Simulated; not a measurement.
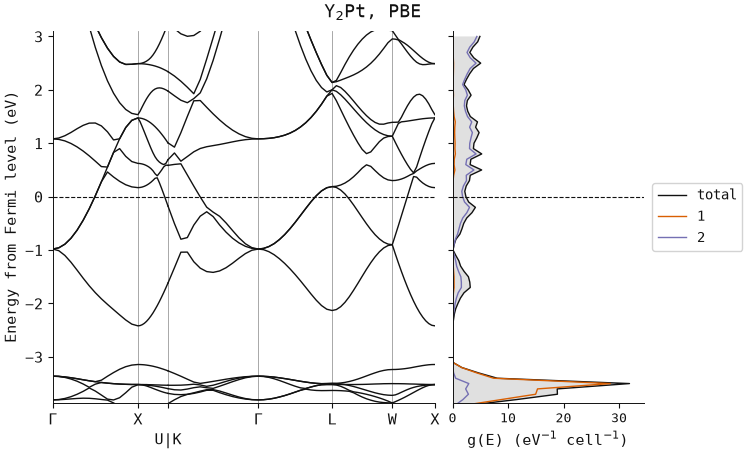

Band structure and density of states. Energies are counted from the Fermi level. The partial curves are projected on Löwdin-orthogonalised atomic shells.

System: Y$_{2}$Pt, space group Fm-3m (No. 225), 3 atoms in the cell.

Level of theory: DFT PBE, scalar-relativistic, plane waves, PAW, no spin polarisation, 12×12×12 k mesh, 420 eV cutoff, Gaussian smearing of 0.1 eV.

Assign each number in the legend. The candidates: Pt 5d, Y 4d.

1 is Pt 5d; 2 is Y 4d.

Is there a gap at the Fermi level?

A metal: 2 bands cross the Fermi level along this path.

The structure is an invented one, so it need not be a known or stable phase. Spin-orbit coupling is left out, which matters for Pt.

Cost: the PBE single point behind this (3 atoms in its input) took 33 s of wall time on one thread of Intel Xeon 6975P-C (Granite Rapids), with a peak memory of 0.51 GiB. The host was shared, so the time is rough. The program was a development build.
